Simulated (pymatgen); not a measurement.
# MnGeO₃: X-ray and neutron lines compared

MnGeO₃ in the monoclinic space group C2/c; a = 9.926 Å, b = 9.234 Å, c = 5.259 Å and β = 101.4° (computed by DFT). The two patterns below are simulations from the same structure, for Cu Kα₁ radiation (1.5406 Å) and neutrons of 2.41 Å (without magnetic scattering). The axis d doesn’t depend on the wavelength, so lines of the same planes stand at the same place.

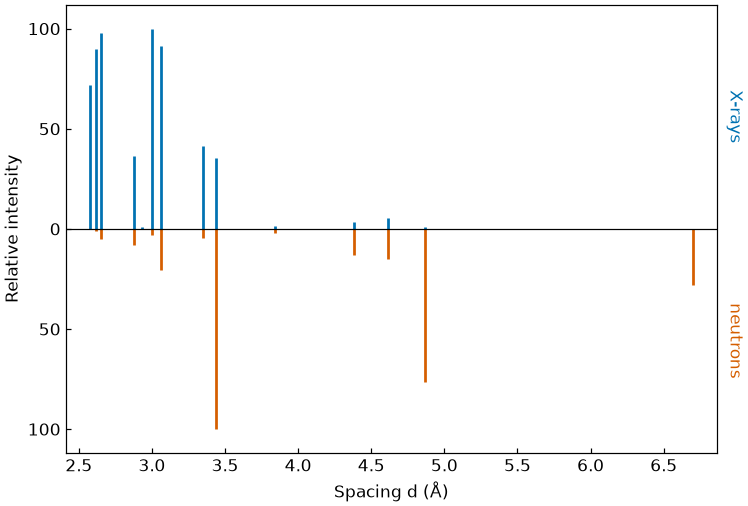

In the range that both cover, (221̄) (d = 3.001 Å) is the strongest line with X-rays and (021) (d = 3.439 Å) with neutrons. (200) goes from 1 % with X-rays to 76 % with neutrons. (221̄) goes from 100 % with X-rays to 3 % with neutrons. X-rays scatter from electrons, so Ge with 32 of them outweighs O with 8, and the atoms' scattering falls off towards small d. Neutrons scatter from nuclei, without such a fall-off, and with scattering lengths that have nothing to do with the number of electrons: 8.2 fm for Ge, −3.7 fm for Mn and 5.8 fm for O. The negative sign of Mn means a phase opposite to that of the other nuclei. Both patterns are scaled to their strongest line in the range shown; lines under about 0.5 % are missing. The structure is taken as given: this run doesn't tell whether it is the form that the compound takes at room conditions.

Measured cost of the runs behind these results (pymatgen, MnGeO3), all on 1 thread of Arm Neoverse V1, shared host:

| run | wall time |
| --- | --- |
| X-ray powder pattern | 1.6 s |
| neutron powder pattern | 1.6 s |
